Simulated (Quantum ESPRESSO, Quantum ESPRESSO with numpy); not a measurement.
## MgO2: polar coupling, polarons and model mobilities

Aim: how strongly do carriers in MgO2 couple to the lattice, and what mobility can be expected? The cell was relaxed beforehand at this level; its volume lies 3.6 % under that of the starting entry.

Main program and level: Quantum ESPRESSO 7.5; DFT PBEsol, scalar-relativistic, plane waves, PseudoDojo stringent norm-conserving pseudopotentials.

## 1. Set-up

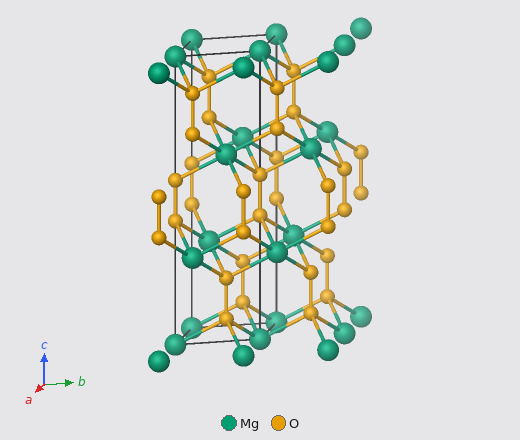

Start, viewed slightly off an axis; magnesium teal, oxygen orange. 2×2×1 cells are drawn. This picture shows the conventional cell, with its axes. Bonds to atoms that aren't drawn are left out. Some periodic images of atoms are drawn too.

## 2. Ground state

The self-consistent density of the unstrained cell, on which its band runs build.

Input file scf.in:

```
 &control
    calculation='scf',
    prefix='x',
    outdir='./tmp',
    pseudo_dir='./pseudo',
    tprnfor=.true.,
    tstress=.true.,
 /
 &system
    ibrav=0,
    nat=3,
    ntyp=2,
    ecutwfc=92.0,
    occupations='fixed',
    nbnd=13,
 /
 &electrons
    conv_thr=1.0d-12,
    mixing_beta=0.7,
    electron_maxstep=100,
 /
ATOMIC_SPECIES
 Mg     24.3050  Mg.upf
 O      15.9990  O.upf
CELL_PARAMETERS angstrom
     1.584393517    0.914750024    3.456714107
    -1.584393517    0.914750024    3.456714107
     0.000000000   -1.829500047    3.456714107
ATOMIC_POSITIONS crystal
 Mg     0.000000000   0.000000000   0.000000000
 O      0.429122485   0.429122485   0.429122485
 O      0.570877515   0.570877515   0.570877515
K_POINTS automatic
 9 9 9 0 0 0
```

Started as:

```
$ OMP_NUM_THREADS=1 mpirun -n 4 pw.x -nk 4 -in scf.in > scf.out
```

The program printed:

```text
Program PWSCF v.7.5

     This program is part of the open-source Quantum ESPRESSO suite
     for quantum simulation of materials; please cite
         "P. Giannozzi et al., J. Phys.:Condens. Matter 21 395502 (2009);
         "P. Giannozzi et al., J. Phys.:Condens. Matter 29 465901 (2017);
         "P. Giannozzi et al., J. Chem. Phys. 152 154105 (2020);
     in publications or presentations arising from this work. More details at

     Message from routine setup:
[...]
Total force =     0.000020     Total SCF correction =     0.000002

     Computing stress (Cartesian axis) and pressure

          total   stress  (Ry/bohr**3)                   (kbar)     P=       -0.05
  -0.00000049   0.00000000   0.00000000           -0.07        0.00        0.00
   0.00000000  -0.00000049   0.00000000            0.00       -0.07        0.00
  -0.00000000   0.00000000  -0.00000014           -0.00        0.00       -0.02

     Writing all to output data dir ./tmp/x.save/ :
     XML data file, charge density, pseudopotentials, collected wavefunctions

   JOB DONE.
[key lines of the parts left out:]
!    total energy              =    -184.65839844 Ry
convergence has been achieved in  10 iterations
```

It took 16 s on 4 MPI ranks of Arm Neoverse V2, shared host; peak memory 0.08 GiB; 65 s of CPU time.

Numbers from this step:

| Quantity | Value |
| --- | --- |
| free energy | -2512.4055 eV |
| energy per atom | -837.4685 eV |
| volume per atom | 10.02 Å³ |
| pressure | -0.005333 GPa |
| gap on the ground-state mesh | 2.490 eV |

At this level the gap is 2.49 eV on the k-mesh of the self-consistent run, which can miss the band edges.

## 3. Effective masses

Central differences along 13 directions give the curvature at each extremum. Two step lengths are used, which the caption names.

Input file bands.in:

```
 &control
  verbosity = 'high'
    calculation='bands',
    prefix='x',
    outdir='./tmp',
    pseudo_dir='./pseudo',
 /
 &system
  nbnd = 20
    ibrav=0,
    nat=3,
    ntyp=2,
    ecutwfc=92.0,
    occupations='fixed',
 /
 &electrons
  diago_full_acc = .true.
  diago_thr_init = 1.0d-9
    conv_thr=1.0d-12,
    mixing_beta=0.7,
    electron_maxstep=100,
 /
ATOMIC_SPECIES
 Mg     24.3050  Mg.upf
 O      15.9990  O.upf
CELL_PARAMETERS angstrom
     1.584393517    0.914750024    3.456714107
    -1.584393517    0.914750024    3.456714107
     0.000000000   -1.829500047    3.456714107
ATOMIC_POSITIONS crystal
 Mg     0.000000000   0.000000000   0.000000000
 O      0.429122485   0.429122485   0.429122485
 O      0.570877515   0.570877515   0.570877515
K_POINTS crystal
 106
  -0.500000000 -0.500000000 -0.500000000 1
  -0.489913438 -0.510086562 -0.500000000 1
  -0.494176520 -0.494176520 -0.511646959 1
  -0.477993875 -0.477993875 -0.477993875 1
  -0.488749901 -0.503014455 -0.508235644 1
  -0.496985545 -0.511250099 -0.491764356 1
  -0.477307043 -0.491571596 -0.484439319 1
  -0.508428404 -0.522692957 -0.515560681 1
      [... 98 more points cut here ...]
```

Started as:

```
$ OMP_NUM_THREADS=1 mpirun -n 4 pw.x -nk 4 -in bands.in > bands.out
```

The program printed:

```text
[banner, memory and clock lines left out]
Program PWSCF v.7.5

     Atomic positions and unit cell read from directory:
     ./tmp/x.save/

     Message from routine setup:
     using ibrav=0 with symmetry is DISCOURAGED, use correct ibrav instead

     G-vector sticks info

     bravais-lattice index     =            0
     lattice parameter (alat)  =       7.3907  a.u.
     unit-cell volume          =     202.8508 (a.u.)^3
     number of atoms/cell      =            3
     number of atomic types    =            2
     number of electrons       =        22.00
[...]
23.8368  23.8656  24.2382  28.5735

          k =-0.0000 0.0249-0.5657 (  3002 PWs)   bands (ev):

[...]
23.8366  23.8659  24.2382  28.5735

          k =-0.0000-0.0000-0.5408 (  3002 PWs)   bands (ev):

[...]
23.8710  23.8710  24.1883  28.4956

     [... levels at further points cut ...]
          k = 0.0287-0.0287-0.5945 (  3005 PWs)   bands (ev):

   -66.3819 -33.3760 -33.3385 -33.3383 -14.3767  -9.4524   1.5829   2.6964
     2.7054   6.7152   6.7488   9.1970  11.6625  16.3798  20.9271  21.0547
    23.7948  23.8969  24.3201  28.5714

     XML data file, pseudopotentials, collected wavefunctions
```

Run time: 12 s. Hardware: 4 MPI ranks; peak memory 0.08 GiB; 48 s of CPU time.

Numbers from this step:

```
gap                             : 2.418 eV
least direct gap at the extrema : 2.418 eV
```

Principal masses from central differences at 0.008 and 0.03 1/Å; none where several bands meet, where no mass tensor could be fitted or where the gap at the point is too small for a parabola; 0.04 and 0.08 1/Å away from Γ, extrapolated to zero step, since the plane-wave count jumps with k. Band extrema:

```
      band  point    k1    k2   k3  valleys in the zone  degeneracy  E - E_VBM (eV)  direct gap there (eV)  m1 (m_e)  m2 (m_e)  m3 (m_e)  DOS mass of one valley (m_e)  conductivity mass (m_e)  non-parabolicity (1/eV)
conduction      T  -0.5  -0.5  0.5                    1           1           2.418                  2.418     0.714      0.95      0.95                         0.864                    0.856                        -
   valence      T  -0.5  -0.5  0.5                    1           2               0                  2.418         -         -         -                             -                        -                        -
```

The refined gap is 2.418 eV, 72 meV under the value on the ground-state mesh, which misses an extremum.

## 4. Deformation potentials

Levels of different cells share no zero. Differences between bands need none; single edges are taken against the potential at the nuclei and a deep semicore band.

This step: DFT PBEsol, scalar-relativistic, plane waves, PseudoDojo stringent norm-conserving pseudopotentials (Quantum ESPRESSO with numpy post-processing).

Numbers from this step:

- modulus for uniform scaling (Voigt): 134.7 GPa
- conduction volume potential: -1.475 eV, from the deepest semicore band
- valence volume potential: 3.327 eV, from the deepest semicore band
- longitudinal constants: 191.8, 191.8, 374 GPa, along x, y and z of the run's Cartesian frame, ions relaxed
- effective acoustic potentials: 6.93, 3.92 eV, electrons and holes, as the scattering model takes them: the volume part, with a shear part where a uniaxial potential or b and d were obtained; below cubic symmetry the r.m.s. over the strain directions that were run, each counted once
- bulk modulus: 127.8 GPa
- volume deformation potential of the gap: -4.802 eV, dE_gap/dlnV
- pressure coefficient of the gap: 24.9 meV/GPa

Central differences at +-0.01; hydro per unit volume strain; mean over a degenerate set; potential at the nuclei: smooth potential under a Gaussian of 0.2 Å, mean over atoms; neither reference gives absolute potentials. Deformation, by row:

```
strain        band  point  kx (Å⁻¹)  ky (Å⁻¹)  kz (Å⁻¹)  dE/d(strain), from the electrostatic potential at the nuclei (eV)  the same from the deepest semicore band (eV)  lowest branch less the mean (eV)  highest branch less the mean (eV)
 hydro  conduction      T         0         0    -0.909                                                             -4.293                                        -1.475                                 -                                  -
 hydro     valence      T         0         0    -0.909                                                              0.508                                         3.327                                 0                                  0
    xx  conduction      T         0         0    -0.909                                                             -0.526                                           2.5                                 -                                  -
    xx     valence      T         0         0    -0.909                                                              0.241                                         3.266                            -2.874                              2.874
    zz  conduction      T         0         0    -0.909                                                             -11.88                                        -9.471                                 -                                  -
    zz     valence      T         0         0    -0.909                                                              1.023                                         3.428                                 0                                  0
```

One per cent more volume, by uniform scaling, moves the gap of 2.42 eV by -48 meV.

## 5. Linear response at Γ

The response to fields and displacements at Γ gives ε∞, the Born charges and the optical modes.

This step: DFT PBEsol, scalar-relativistic, plane waves, PseudoDojo stringent norm-conserving pseudopotentials (Quantum ESPRESSO 7.5).

Input file ph.in:

```
phonons
 &inputph
    prefix='x',
    outdir='./tmp',
    fildyn='g.dyn',
    tr2_ph=1.0d-16,
    epsil=.true.,
 /
0.000000000 0.000000000 0.000000000
```

scf.in is that of step 2.

Started as:

```
$ OMP_NUM_THREADS=1 mpirun -n 4 ph.x -nk 4 -in ph.in > ph.out
```

The program printed:

```text
[banner, memory and clock lines left out]
Program PHONON v.7.5

     ./tmp/x.save/

     IMPORTANT: XC functional enforced from input :
     Exchange-correlation= PBESOL
                           (   1   4  10   8   0   0   0)
     Any further DFT definition will be discarded
     Please, verify this is what you really want

     G-vector sticks info

     Reading collected, re-writing distributed wavefunctions in ./tmp/

     Number and degeneracy of irreps per q-point
       N         xq(1)         xq(2)         xq(3)   N irreps
[...]
freq (    8) =      12.257262 [THz] =     408.858259 [cm-1]
     freq (    9) =      28.323454 [THz] =     944.768746 [cm-1]
 **************************************************************************

     Mode symmetry, D_3d (-3m)  point group:

     freq (   1-   2) =        -13.1  [cm-1]   --> E_u  L_3'       I
     freq (   3-   3) =         20.6  [cm-1]   --> A_2u L_2'       I
     freq (   4-   5) =        304.0  [cm-1]   --> E_g  L_3        R
     freq (   6-   6) =        376.8  [cm-1]   --> A_2u L_2'       I
     freq (   7-   8) =        408.9  [cm-1]   --> E_u  L_3'       I
     freq (   9-   9) =        944.8  [cm-1]   --> A_1g L_1        R
```

It took 8.6 min on 4 MPI ranks; peak memory 0.14 GiB; 34 min of CPU time.

ε∞:

```
2.82 0.00 0.00
0.00 2.82 0.00
0.00 0.00 4.06
```

Born charge (rows field, columns displacement), before the sum rule (e), principal values of the symmetric part by kind of site:

```
atom  atoms with these values    low  middle   high   mean
 Mg1                        1   2.03    2.03   2.07   2.04
  O2                        2  -1.03   -1.01  -1.01  -1.02
```

In full for Mg1:

```
2.03 0.00 0.00
0.00 2.03 0.00
0.00 0.00 2.07
```

Normalised displacements of the dynamical-matrix file; no sum rule. The modes at Γ (shares of kinetic energy by element, %) (negative means imaginary):

```
mode  frequency (cm⁻¹)     symmetry  Mg %  O %
   1             -13.1   E_u L_3' I    43   57
   2             -13.1   E_u L_3' I    43   57
   3              20.6  A_2u L_2' I    43   57
   4             304.0    E_g L_3 R     0  100
   5             304.0    E_g L_3 R     0  100
   6             376.8  A_2u L_2' I    57   43
   7             408.9   E_u L_3' I    57   43
   8             408.9   E_u L_3' I    57   43
   9             944.8   A_1g L_1 R     0  100
```

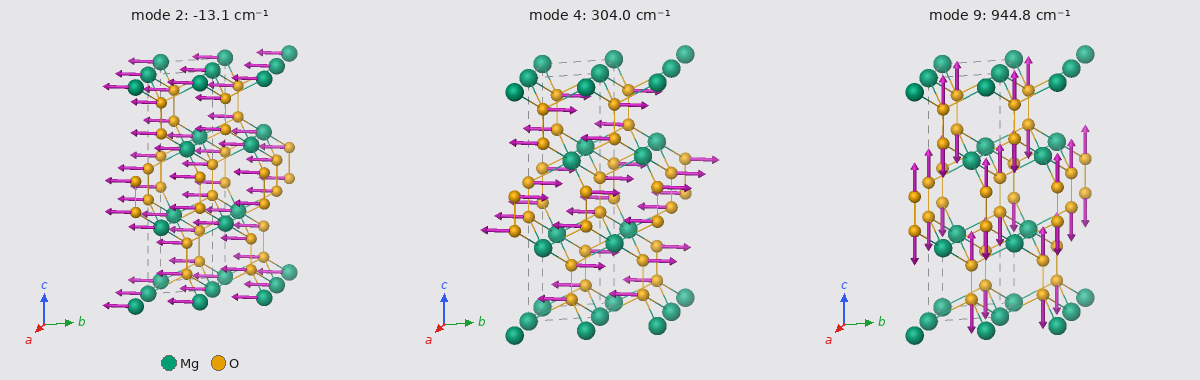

Displacement patterns of modes 2, 4 and 9 at Γ; arrows are exaggerated. Bonds to atoms that aren't drawn are left out. 2×2×1 conventional cells are drawn. Some periodic images of atoms are drawn too.

## 6. dynmat.x

The dynamical matrix is diagonalised with the sum rule, and the modes' dipoles give the ionic part of the static constant.

Input file dynmat.in:

```
 &input
    fildyn='g.dyn',
    asr='simple',
    fileig='dynmat.eig',
    lperm=.true.,
 /
```

Started as:

```
$ dynmat.x -in dynmat.in > dynmat.out
```

The program printed:

```text
[banner, memory and clock lines left out]
Program DYNMAT v.7.5

     Reading Dynamical Matrix from file g.dyn
     ...Force constants read
     ...epsilon and Z* read
     A direction for q was not specified:TO-LO splitting will be absent

     Polarizability (A^3 units)
     multiply by 0.573276 for Clausius-Mossotti correction
         4.352596   -0.000000    0.000000
        -0.000000    4.352596   -0.000000
         0.000000   -0.000000    7.319750

     IR activities are in (D/A)^2/amu units

# mode   [cm-1]    [THz]      IR
    1     -0.00   -0.0000    0.0000
[...]
... with zone-center polar mode contributions
[...]
0.000000    5.725224    0.000000
         0.000000    0.000000    7.641438

00    -0.000000   0.000000   )
 (  0.022294   0.000000     0.517076   0.000000     0.000000   0.000000   )
 (  0.022294   0.000000     0.517076   0.000000     0.000000   0.000000   )
     freq (    9) =      28.324691 [THz] =     944.809980 [cm-1]
 (  0.000000   0.000000     0.000000   0.000000    -0.000000   0.000000   )
 (  0.000000   0.000000     0.000000   0.000000    -0.707107   0.000000   )
 ( -0.000000   0.000000    -0.000000   0.000000     0.707107   0.000000   )
 **************************************************************************
```

Run time: 0.45 s. Hardware: 1 thread; peak memory 0.14 GiB.

Unit eigenvectors of the mass-weighted matrix after the sum rule; no LO-TO term. Modes at Γ, with each element's share of the kinetic energy:

```
mode  frequency (cm⁻¹)     symmetry  Mg %  O %
   1               0.0   E_u L_3' I    43   57
   2               0.0   E_u L_3' I    43   57
   3               0.0  A_2u L_2' I    43   57
   4             303.9    E_g L_3 R     0  100
   5             303.9    E_g L_3 R     0  100
   6             376.0  A_2u L_2' I    57   43
   7             409.1   E_u L_3' I    57   43
   8             409.1   E_u L_3' I    57   43
   9             944.8   A_1g L_1 R     0  100
```

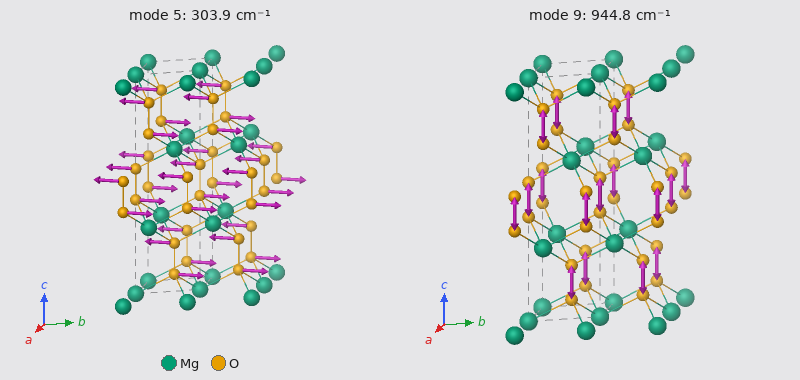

Displacement patterns of modes 5 and 9 at Γ; arrows are exaggerated. Bonds to atoms that aren't drawn are left out. 2×2×1 conventional cells are drawn. Some periodic images of atoms are drawn too.

Each mode apart, no LO-TO term. Infrared lines, with heights relative to the strongest:

```
position (cm⁻¹)  lines merged        label  IR intensity, relative
            304             2    E_g L_3 R                     0.0
            376             1  A_2u L_2' I                      52
            409             2   E_u L_3' I                     100
            945             1   A_1g L_1 R                     0.0
```

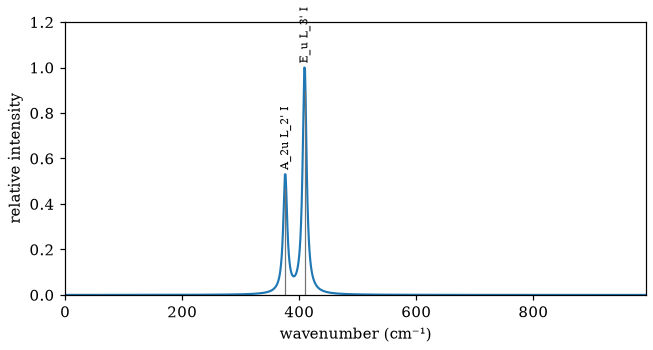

The infrared spectrum, broadened with Lorentzians of width 8 cm⁻¹; bars mark the lines.

ε₀ (ions relaxed, fixed cell):

```
5.73 0.00 0.00
0.00 5.73 0.00
0.00 0.00 7.64
```

## 7. Zone-centre modes with the field of longitudinal waves

Input file dynmat.in:

```
 &input
    fildyn='g.dyn',
    asr='simple',
    fileig='dynmat.eig',
    q(1)=1.0,
    q(2)=0.0,
    q(3)=0.0,
 /
```

Started as:

```
$ dynmat.x -in dynmat.in > dynmat.out
```

The program printed:

```text
[banner, memory and clock lines left out]
Program DYNMAT v.7.5

     Reading Dynamical Matrix from file g.dyn
     ...Force constants read
     ...epsilon and Z* read

     Polarizability (A^3 units)
     multiply by 0.573276 for Clausius-Mossotti correction
         4.352596   -0.000000    0.000000
        -0.000000    4.352596   -0.000000
         0.000000   -0.000000    7.319750

     IR activities are in (D/A)^2/amu units

# mode   [cm-1]    [THz]      IR
    1     -0.00   -0.0000    0.0000
    2     -0.00   -0.0000    0.0000
    3      0.00    0.0000    0.0000
[...]
freq (    7) =      12.265746 [THz] =     409.141261 [cm-1]
 ( -0.000000   0.000000     0.681374   0.000000    -0.000000   0.000000   )
 ( -0.000000   0.000000    -0.517557   0.000000     0.000000   0.000000   )
 (  0.000000   0.000000    -0.517557   0.000000     0.000000   0.000000   )
     freq (    8) =      17.478162 [THz] =     583.008742 [cm-1]
[...]
freq (    9) =      28.324691 [THz] =     944.809980 [cm-1]
[...]
( -0.000000   0.000000    -0.000000   0.000000    -0.707107   0.000000   )
 ( -0.000000   0.000000     0.000000   0.000000     0.707107   0.000000   )
 **************************************************************************
```

It took 0.45 s on 1 thread; peak memory 0.14 GiB.

## 8. Zone-centre modes with the field of longitudinal waves

Input file dynmat.in:

```
 &input
    fildyn='g.dyn',
    asr='simple',
    fileig='dynmat.eig',
    q(1)=0.0,
    q(2)=0.0,
    q(3)=1.0,
 /
```

Started as:

```
$ dynmat.x -in dynmat.in > dynmat.out
```

The program printed:

```text
[banner, memory and clock lines left out]
Program DYNMAT v.7.5

     Reading Dynamical Matrix from file g.dyn
     ...Force constants read
     ...epsilon and Z* read

     Polarizability (A^3 units)
     multiply by 0.573276 for Clausius-Mossotti correction
         4.352596   -0.000000    0.000000
        -0.000000    4.352596   -0.000000
         0.000000   -0.000000    7.319750

     IR activities are in (D/A)^2/amu units

# mode   [cm-1]    [THz]      IR
    1     -0.00   -0.0000    0.0000
    2     -0.00   -0.0000    0.0000
    3      0.00    0.0000    0.0000
[...]
freq (    7) =      12.265746 [THz] =     409.141261 [cm-1]
 ( -0.681374   0.000000    -0.000004   0.000000     0.000000   0.000000   )
 (  0.517557   0.000000     0.000003   0.000000    -0.000000   0.000000   )
 (  0.517557   0.000000     0.000003   0.000000     0.000000   0.000000   )
     freq (    8) =      15.464547 [THz] =     515.841756 [cm-1]
[...]
freq (    9) =      28.324691 [THz] =     944.809980 [cm-1]
[...]
( -0.000000   0.000000     0.000000   0.000000    -0.707107   0.000000   )
 (  0.000000   0.000000    -0.000000   0.000000     0.707107   0.000000   )
 **************************************************************************
```

Wall time 0.45 s (1 thread); peak memory 0.14 GiB.

(Continued in part 2 of 2.)

[Launcher and loader lines and one remark on files are left out of these logs.]

[Logs are printed without paths, hosts, clocks, repeated set-up lines and the standing remarks that a program may print on its own settings, such as how far it seeks lower states.]

[Hosts, paths, dates, database ids (printed as entryN), source tags and the programs' standing remarks are cut or masked in the printed files.]
